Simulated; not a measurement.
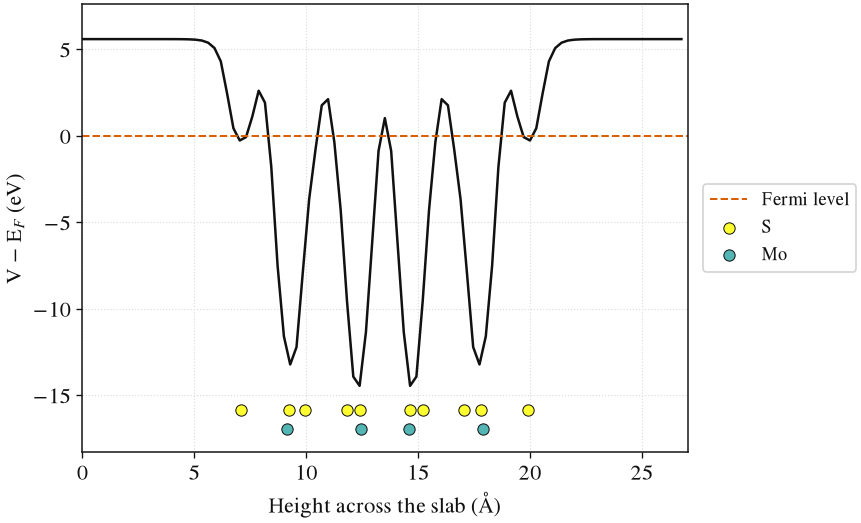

Plane-averaged electrostatic potential energy of an electron across the slab; circles at the bottom mark the heights of the atoms (positions after relaxation).

Input of the run:

```
crystal:
  lattice:
    - [3.1204068993, 0.0, 0.0]
    - [-1.5602034497, 6.1523258037, 0.0]
    - [0.0, 0.0, 27.0528261619]
  atoms:
    - { symbol: S, position: [0.639433734, 0.2788674679, 0.27723536] }
    - { symbol: S, position: [0.8927216589, 0.7854433178, 0.3275039523] }
    - { symbol: Mo, position: [0.5321553929, 0.0643107857, 0.3517772421] }
    - { symbol: S, position: [0.1715891268, 0.3431782537, 0.3760505319] }
    - { symbol: S, position: [0.4248770518, 0.8497541035, 0.4263191242] }
    - { symbol: Mo, position: [0.0643107857, 0.1286215714, 0.450592414] }
    - { symbol: S, position: [0.7037445197, 0.4074890394, 0.4748657039] }
    - { symbol: S, position: [0.9570324446, 0.9140648892, 0.5251342961] }
    - { symbol: Mo, position: [0.5964661786, 0.1929323572, 0.549407586] }
    - { symbol: S, position: [0.2358999126, 0.4717998251, 0.5736808758] }
    - { symbol: S, position: [0.4891878375, 0.978375675, 0.6239494681] }
    - { symbol: Mo, position: [0.1286215714, 0.2572431429, 0.6482227579] }
    - { symbol: S, position: [0.7680553054, 0.5361106108, 0.6724960477] }
    - { symbol: S, position: [0.0213432303, 0.0426864607, 0.72276464] }
basis:
  ecutwfc: 420
kpoints:
  mp_grid: { grid: [11, 6, 1] }
hamiltonian:
  xc: pbesol
scf:
  occupations: { method: gaussian, width: 0.1 }
output:
  forces: true
  eigenvalues: true
relax:
  adjacent_minimum: "off"
  f_tol: 0.02
  max_steps: 60
efield:
  axis: 3
  dipole_correction: true
  ramp_width: 0.04
```

Command:
```bash
dft run input.yaml --threads 1 --pin off --max-ram 2560MiB --backend cpu --events-out ev --progress --plain --runs-dir out
```

### What is the work function?

The work function is 5.58 eV, the same on both faces. The two vacuum levels agree, so the slab has no net dipole along its normal.

### How thick are slab and vacuum?

The outermost atoms are 12.8 Å apart, which leaves 14.2 Å of vacuum in a cell 27.1 Å high.

Timing: the PBEsol relaxation behind this (14 atoms in its input) took 52 min (wall time) on one thread of Arm Neoverse V2, with a peak memory of 1.2 GiB. The host was shared, so the time is rough. The program was a development build.
